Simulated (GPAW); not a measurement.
**Cost against accuracy in the optics of ZnS**

Aim: to see which settings the spectrum of ZnS depends on, and what each costs. The cell comes from an older database entry, whose edges can differ from later determinations, mostly by under a per cent.

Program: GPAW 26.7.0. Level of theory: DFT, PBE, plane-wave PAW (GPAW data sets), scalar-relativistic, RPA, optical limit. Results are calculated unless marked as measured.

The database entry behind the starting cell differs from later determinations by our own check (about 0.1 % short), so it need not match the best structure at ambient conditions.

### 1. Set-up

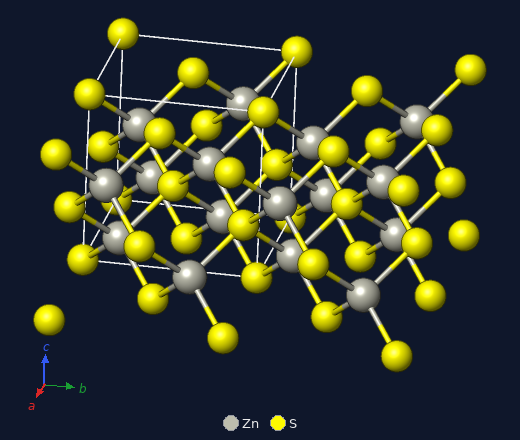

The cell as given, slightly off an axis (zinc light grey, sulfur yellow). 2×2×1 cells are drawn. This picture shows the conventional cell, with its axes. Bonds to atoms that aren't drawn are left out. Some periodic images of atoms are drawn too.

Coordinates:

```
Zn S
1.0
     0.00000    2.70200    2.70200
     2.70200    0.00000    2.70200
     2.70200    2.70200    0.00000
Zn S
1 1
Direct
  0.75000 0.75000 0.75000
  0.00000 0.00000 0.00000
```

### 2. Ground state

First the ground state: is it a metal or has it a gap?

This step: DFT, PBE, plane-wave PAW (GPAW data sets), scalar-relativistic, ground state (GPAW 26.7.0).

File gs.py:

```python
from ase import Atoms
from ase.dft.bandgap import bandgap
from gpaw import GPAW, PW, FermiDirac

atoms = Atoms(['Zn', 'S'],
              cell=[[0.000000000000, 2.702000000000, 2.702000000000],
                    [2.702000000000, 0.000000000000, 2.702000000000],
                    [2.702000000000, 2.702000000000, 0.000000000000]],
              scaled_positions=[[0.750000000000, 0.750000000000, 0.750000000000],
                                [0.000000000000, 0.000000000000, 0.000000000000]],
              pbc=[True, True, True])
atoms.calc = GPAW(mode=PW(550), xc='PBE', kpts={'size': (8, 8, 8), 'gamma': True},
                  occupations=FermiDirac(0.05), maxiter=150, txt='gs.txt')
print('energy (eV)', atoms.get_potential_energy())
print('Fermi level (eV)', atoms.calc.get_fermi_level())
print('valence electrons', atoms.calc.get_number_of_electrons())
print('gap (eV)', bandgap(atoms.calc, output=None)[0])
print('direct gap (eV)', bandgap(atoms.calc, direct=True, output=None)[0])
atoms.calc.write('gs.gpw')
```

Command:

```
$ OMP_NUM_THREADS=1 python gs.py
```

Numbers of over 12 decimals in the logs are rounded to 6 here.

What it wrote:

```text
__  _  _
 | _ |_)|_||  |
 |__||  | ||/\| - 26.7.0

Versions:
  Python: 3.12.14
  ASE:    3.29.0
  Numpy:  2.5.5
  Scipy:  1.18.1
  Libxc:  7.0.0

Input parameters:
  mode=PW(ecut=550.0),
  kpts=MonkhorstPack(size=(8, 8, 8), gamma=True),
  maxiter=150,
  occupations=Occupations(name='fermi-dirac', width=0.05, fixmagmom=False),
  xc=XC(name='PBE')

Diagonalizing LCAO Hamiltonian
Converting LCAO to pw mode

[...]
|          1 |        -2.562 |     2.000 |
|          2 |        -2.562 |     2.000 |
[...]
|         11 |        10.122 |     0.000 |
|         12 |        10.122 |     0.000 |

Gap: 2.105 eV
Transition (v -> c):
  (s=0, k=0, n=8, [0.00, 0.00, 0.00]) -> (s=0, k=0, n=9, [0.00, 0.00, 0.00])
No difference between direct/indirect transitions

--- standard output ---
energy (eV) -6.920834
Fermi level (eV) 4.697028
valence electrons 18.0
gap (eV) 2.104846
direct gap (eV) 2.104846
[key lines of the parts left out:]
Converged in 9 steps
Free energy:      -6.920834
dipole moment: (-14.584137, -14.584137, -14.584137)  # |e|*Ang
```

It took 10 s on 1 thread of Arm Neoverse V1, shared host; peak memory 0.14 GiB.

Numbers from this step:

| Item | Value |
| --- | --- |
| energy | -6.921 eV |
| Fermi energy | 4.697 eV |
| gap on the k-mesh | 2.105 eV |
| direct gap on the mesh | 2.105 eV |
| electrons | 18 |

There is a gap, 2.10 eV on this mesh (points off the mesh can give less), so no carriers' term is needed.

### 3. Bands for the response

The response needs many more empty bands than the density does.

This step: DFT, PBE, plane-wave PAW (GPAW data sets), scalar-relativistic, bands at fixed density (GPAW 26.7.0).

File nscf.py:

```python
from ase.dft.bandgap import bandgap
from gpaw import GPAW, FermiDirac

calc = GPAW('gs.gpw').fixed_density(kpts={'size': (13, 13, 13), 'gamma': True}, nbands=39, convergence={'bands': 33},
                                    occupations=FermiDirac(0.001), txt='nscf.txt')
print('gap (eV)', bandgap(calc, output=None)[0])
print('direct gap (eV)', bandgap(calc, direct=True, output=None)[0])
print('top band over the Fermi level (eV)', min(calc.get_eigenvalues(kpt=k)[32] for k in range(len(calc.get_ibz_k_points()))) - calc.get_fermi_level())
calc.write('full.gpw', mode='all')
```

Command:

```
$ OMP_NUM_THREADS=1 python nscf.py
```

What it wrote:

```text
Diagonalizing LCAO Hamiltonian
Converting LCAO to pw mode
convergence criteria:
- Maximum integral of absolute [eigenst]ate change: 4e-08 eV^2 / valence electron
maximum number of iterations: 150

SCF iterations
|iter     |      energy | eigst |  dens |
|iter:   1||             | +3.63 |       |
|iter:   2||             | +2.45 |       |
|iter:   3||             | +1.62 |       |
[...]
|iter:  24||             | -6.90 |       |
|iter:  25||             | -7.25 |       |
|iter:  26||             | -7.64c|       |
SCF steps: 26
  __  _  _
 | _ |_)|_||  |
 |__||  | ||/\| - 26.7.0

Versions:
  Python: 3.12.14
  ASE:    3.29.0
  Numpy:  2.5.5
  Scipy:  1.18.1
  Libxc:  7.0.0

Input parameters:
  mode=PW(ecut=550.0),
  convergence={'bands': 33},
  gpts=array([21, 21, 21]),
  kpts=MonkhorstPack(size=(13, 13, 13), gamma=True),
  maxiter=150,
  nbands=39,
  occupations=Occupations(name='fermi-dirac', width=0.001, fixmagmom=False),
  parallel={},
  xc=XC(name='PBE')

--- standard output ---
gap (eV) 2.104846
direct gap (eV) 2.104846
top band over the Fermi level (eV) 32.474570
```

It took 3.2 min on 1 thread; peak memory 0.22 GiB.

### 4. Dielectric function, RPA

Local fields let the induced charge screen the field inside the cell, which as a rule lowers ε, most along directions where the density is uneven.

This step: DFT, PBE, plane-wave PAW (GPAW data sets), scalar-relativistic, RPA, optical limit (GPAW 26.7.0).

File df.py:

```python
from gpaw.response.df import DielectricFunction

df = DielectricFunction('full.gpw', frequencies={'type': 'nonlinear', 'domega0': 0.03, 'omega2': 8},
                        ecut=70,
                        eta=0.12,
                        nbands=33,
                        txt='df.txt')
for direction in ['x']:
    df.get_dielectric_function(xc='RPA', direction=direction, filename=f'df_{direction}.csv')
```

Command:

```
$ OMP_NUM_THREADS=1 python df.py
```

What it wrote:

```text
Using integrator: PointIntegrator
NonLinearFrequencyDescriptor(from 0.000 to 54.352 eV, 476 points)
Nonperiodic BCs:  [False False False]
Using integrator: PointIntegrator
NonLinearFrequencyDescriptor(from 0.000 to 54.352 eV, 476 points)
Nonperiodic BCs:  [False False False]

Calculating chi0 body with:
    Ground state adapter containing:
    Number of spins: 1
    Number of kpoints: 2197
    Number of irreducible kpoints: 84
    Number of completely occupied states: 9
    Number of partially occupied states: 9

    Linear response parametrization:
    q_c: [0.0, 0.0, 0.0]
[...]
Calculating chi0 optical extensions with:
    Ground state adapter containing:
    Number of spins: 1
    Number of kpoints: 2197
    Number of irreducible kpoints: 84
    Number of completely occupied states: 9
    Number of partially occupied states: 9

    Linear response parametrization:
    Number of frequency points: 476
    Planewave cutoff: 70.0
    Number of bands: 33
    Number of planewaves: 59
    Broadening (eta): 0.12
Integrating chi0 head and wings.

Symmetries of q_c:
    Direct symmetries (Uq -> q): 24
    Indirect symmetries (TUq -> q): 24
In total 48 allowed symmetries.

84 groups of equivalent kpoints. 96.176604% reduction.

Integral kind: spectral function wings
```

The job ended after 13 s (1 thread; peak memory 0.3 GiB).

Read-outs, printed or worked out from the files:

```
electronic dielectric constant ε∞, mean over x, y and z (by symmetry where fewer were run) : 5.576
main peak of Im epsilon, first axis                                                        : 5.936 eV
```

Values under the direct gap are tails of Lorentzian lines. Table of Im ε, E ∥ x by photon energy; read off at these points:

```
photon energy (eV)  Im ε, E ∥ x
              0.00            0
              0.50       0.0201
              1.00       0.0451
              1.50       0.0880
              2.00        0.339
              2.50         1.03
              3.00         1.30
              3.50         2.18
              4.00         3.06
              4.50         5.69
              4.61         6.38
              5.00         4.82
              5.50         5.30
              5.92         12.3
              6.00         11.7
              6.33         10.8
              6.50         8.07
              7.00         4.75
              7.50         6.06
              7.61         6.27
              8.00         5.65
              8.50         5.07
              9.00         3.66
              9.50         2.95
             10.00         2.37
             10.50         2.39
             11.00         2.13
             11.50         1.77
             12.00         1.53
             12.50         1.65
             13.00         1.31
             13.50         1.18
```

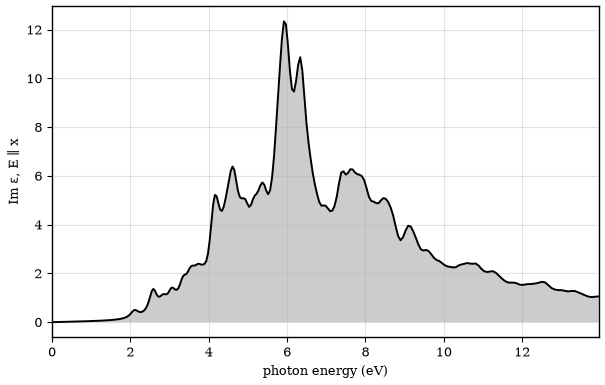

Im ε, E ∥ x against photon energy.

The most distinct maxima of the Im ε, E ∥ x lie at 4.61, 5.92 and 7.61 eV, the highest at 5.92 eV. 

### 5. Scissors of 0.25 eV

The gap is opened by hand; the transitions move up and the static response falls.

Changes to df.py since step 4:

```diff
@@ -6,2 +6,3 @@
                         nbands=33,
+                        eshift=0.25,
                         txt='df.txt')
```

Command:

```
$ OMP_NUM_THREADS=1 python df.py
```

What it wrote:

```text
Using integrator: PointIntegrator
NonLinearFrequencyDescriptor(from 0.000 to 54.352 eV, 476 points)
Nonperiodic BCs:  [False False False]
Using integrator: PointIntegrator
NonLinearFrequencyDescriptor(from 0.000 to 54.352 eV, 476 points)
Nonperiodic BCs:  [False False False]

Calculating chi0 body with:
    Ground state adapter containing:
    Number of spins: 1
    Number of kpoints: 2197
    Number of irreducible kpoints: 84
    Number of completely occupied states: 9
    Number of partially occupied states: 9

    Linear response parametrization:
    q_c: [0.0, 0.0, 0.0]
[...]
Calculating chi0 optical extensions with:
    Ground state adapter containing:
    Number of spins: 1
    Number of kpoints: 2197
    Number of irreducible kpoints: 84
    Number of completely occupied states: 9
    Number of partially occupied states: 9

    Linear response parametrization:
    Number of frequency points: 476
    Planewave cutoff: 70.0
    Number of bands: 33
    Number of planewaves: 59
    Broadening (eta): 0.12
Integrating chi0 head and wings.

Symmetries of q_c:
    Direct symmetries (Uq -> q): 24
    Indirect symmetries (TUq -> q): 24
In total 48 allowed symmetries.

84 groups of equivalent kpoints. 96.176604% reduction.

Integral kind: spectral function wings
```

The job ended after 13 s (1 thread; peak memory 0.3 GiB).

This step gave:

```
electronic dielectric constant ε∞, mean over x, y and z (by symmetry where fewer were run) : 5.394
main peak of Im epsilon, first axis                                                        : 6.187 eV
```

The Im ε has structure finer than the step of the table below, so its rows give means over 1 eV, whole bins alone (the curve runs from 0 to 14.0 eV). Peaks (eV: height): base run 4.6: 6.39, 5.9: 12.3, 7.6: 6.27; scissors of 0.25 eV 4.8: 6.35, 6.2: 12.4, 7.9: 6.28.

The runs together. Im ε against photon energy; means over each step:

```
photon energy (eV)  base run  scissors of 0.25 eV
                 1    0.0478               0.0384
                 2     0.341                0.213
                 3      1.40                 1.08
                 4      3.57                 2.81
                 5      5.41                 5.27
                 6      9.43                 8.34
                 7      5.49                 6.52
                 8      5.57                 5.80
                 9      3.82                 4.28
                10      2.49                 2.71
                11      2.18                 2.28
                12      1.60                 1.69
                13      1.36                 1.45
```

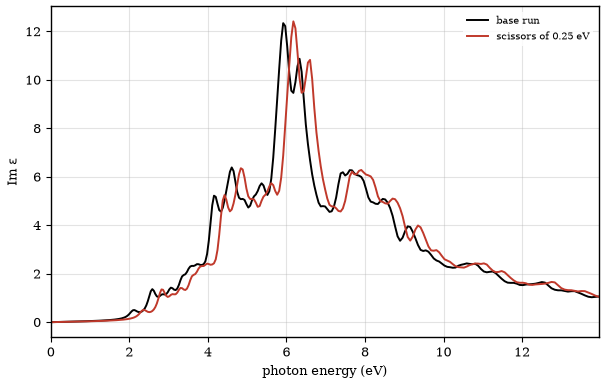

Im ε, plotted against photon energy.

ε∞ goes from 5.58 to 5.39 and the main peak goes from 5.94 to 6.19 eV, at about the same cost with the bands' step included (this step alone took 13 s, against 13 s).

### 6. Scissors of 0.5 eV

A scissors shift moves all empty bands up rigidly, as a cheap stand-in for the quasiparticle correction.

Changes to df.py since step 5:

```diff
@@ -6,3 +6,3 @@
                         nbands=33,
-                        eshift=0.25,
+                        eshift=0.5,
                         txt='df.txt')
```

Command:

```
$ OMP_NUM_THREADS=1 python df.py
```

What it wrote:

```text
Using integrator: PointIntegrator
NonLinearFrequencyDescriptor(from 0.000 to 54.352 eV, 476 points)
Nonperiodic BCs:  [False False False]
Using integrator: PointIntegrator
NonLinearFrequencyDescriptor(from 0.000 to 54.352 eV, 476 points)
Nonperiodic BCs:  [False False False]

Calculating chi0 body with:
    Ground state adapter containing:
    Number of spins: 1
    Number of kpoints: 2197
    Number of irreducible kpoints: 84
    Number of completely occupied states: 9
    Number of partially occupied states: 9

    Linear response parametrization:
    q_c: [0.0, 0.0, 0.0]
[...]
Calculating chi0 optical extensions with:
    Ground state adapter containing:
    Number of spins: 1
    Number of kpoints: 2197
    Number of irreducible kpoints: 84
    Number of completely occupied states: 9
    Number of partially occupied states: 9

    Linear response parametrization:
    Number of frequency points: 476
    Planewave cutoff: 70.0
    Number of bands: 33
    Number of planewaves: 59
    Broadening (eta): 0.12
Integrating chi0 head and wings.

Symmetries of q_c:
    Direct symmetries (Uq -> q): 24
    Indirect symmetries (TUq -> q): 24
In total 48 allowed symmetries.

84 groups of equivalent kpoints. 96.176604% reduction.

Integral kind: spectral function wings
```

The job ended after 12 s (1 thread; peak memory 0.3 GiB).

Numbers from this step:

| Quantity | Value |
| --- | --- |
| electronic dielectric constant ε∞, mean over x, y and z (by symmetry where fewer were run) | 5.229 |
| main peak of Im epsilon, first axis | 6.440 eV |

The Im ε has structure finer than the step of the table below, so its rows give means over 1 eV, whole bins alone (the curve runs from 0 to 14.0 eV). Peaks (eV: height): base run 4.6: 6.39, 5.9: 12.3, 7.6: 6.27; scissors of 0.5 eV 5.1: 6.36, 6.4: 12.4, 8.1: 6.30.

The runs together. Table of Im ε by photon energy; means over each step:

```
photon energy (eV)  base run  scissors of 0.5 eV
                 1    0.0478              0.0319
                 2     0.341               0.119
                 3      1.40               0.851
                 4      3.57                2.03
                 5      5.41                5.15
                 6      9.43                7.07
                 7      5.49                7.89
                 8      5.57                5.69
                 9      3.82                4.62
                10      2.49                3.11
                11      2.18                2.34
                12      1.60                1.83
                13      1.36                1.52
```

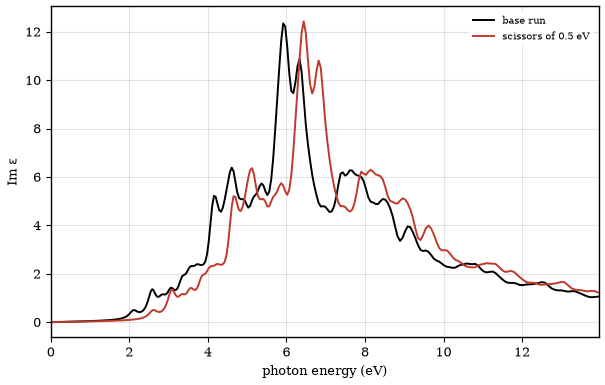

Im ε, plotted against photon energy.

ε∞ goes from 5.58 to 5.23 and the main peak goes from 5.94 to 6.44 eV, at about the same cost with the bands' step included (this step alone took 12 s, against 13 s).

### 7. Scissors of 0.75 eV

Changes to df.py since step 6:

```diff
@@ -6,3 +6,3 @@
                         nbands=33,
-                        eshift=0.5,
+                        eshift=0.75,
                         txt='df.txt')
```

Command:

```
$ OMP_NUM_THREADS=1 python df.py
```

What it wrote:

```text
Using integrator: PointIntegrator
NonLinearFrequencyDescriptor(from 0.000 to 54.352 eV, 476 points)
Nonperiodic BCs:  [False False False]
Using integrator: PointIntegrator
NonLinearFrequencyDescriptor(from 0.000 to 54.352 eV, 476 points)
Nonperiodic BCs:  [False False False]

Calculating chi0 body with:
    Ground state adapter containing:
    Number of spins: 1
    Number of kpoints: 2197
    Number of irreducible kpoints: 84
    Number of completely occupied states: 9
    Number of partially occupied states: 9

    Linear response parametrization:
    q_c: [0.0, 0.0, 0.0]
[...]
Calculating chi0 optical extensions with:
    Ground state adapter containing:
    Number of spins: 1
    Number of kpoints: 2197
    Number of irreducible kpoints: 84
    Number of completely occupied states: 9
    Number of partially occupied states: 9

    Linear response parametrization:
    Number of frequency points: 476
    Planewave cutoff: 70.0
    Number of bands: 33
    Number of planewaves: 59
    Broadening (eta): 0.12
Integrating chi0 head and wings.

Symmetries of q_c:
    Direct symmetries (Uq -> q): 24
    Indirect symmetries (TUq -> q): 24
In total 48 allowed symmetries.

84 groups of equivalent kpoints. 96.176604% reduction.

Integral kind: spectral function wings
```

Wall time 12 s (1 thread); peak memory 0.3 GiB.

Numbers from this step:

```
electronic dielectric constant ε∞, mean over x, y and z (by symmetry where fewer were run) : 5.077
main peak of Im epsilon, first axis                                                        : 6.689 eV
```

The Im ε has structure finer than the step of the table below, so its rows give means over 1 eV, whole bins alone (the curve runs from 0 to 14.0 eV). Peaks (eV: height): base run 4.6: 6.39, 5.9: 12.3, 7.6: 6.27; scissors of 0.75 eV 5.4: 6.40, 6.7: 12.3, 8.4: 6.31.

The runs together. Table of Im ε by photon energy; means over each step:

```
photon energy (eV)  base run  scissors of 0.75 eV
                 1    0.0478               0.0270
                 2     0.341               0.0791
                 3      1.40                0.618
                 4      3.57                 1.69
                 5      5.41                 4.50
                 6      9.43                 5.54
                 7      5.49                 9.48
                 8      5.57                 5.42
                 9      3.82                 5.22
                10      2.49                 3.39
                11      2.18                 2.40
                12      1.60                 2.02
                13      1.36                 1.59
```

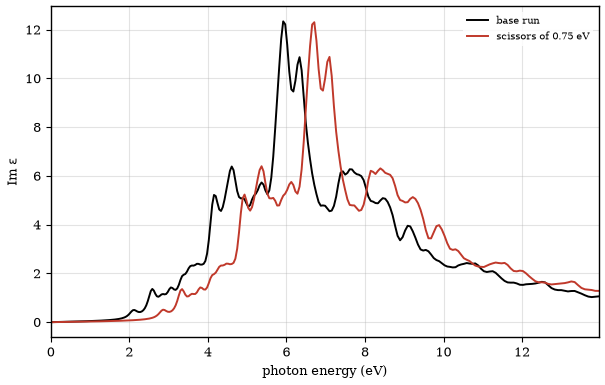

Im ε, plotted against photon energy.

ε∞ goes from 5.58 to 5.08 and the main peak goes from 5.94 to 6.69 eV, at about the same cost with the bands' step included (this step alone took 12 s, against 13 s).

(Part 1 of 2 ends here.)

[Machine, clock and banner lines and Python warnings are left out of the logs.]

[Logs are printed without paths, hosts, clocks, repeated set-up lines and the standing remarks that a program may print on its own settings, such as how far it seeks lower states.]

[Hosts, paths, dates, database ids (printed as entryN), source tags and the programs' standing remarks are cut or masked in the printed files.]
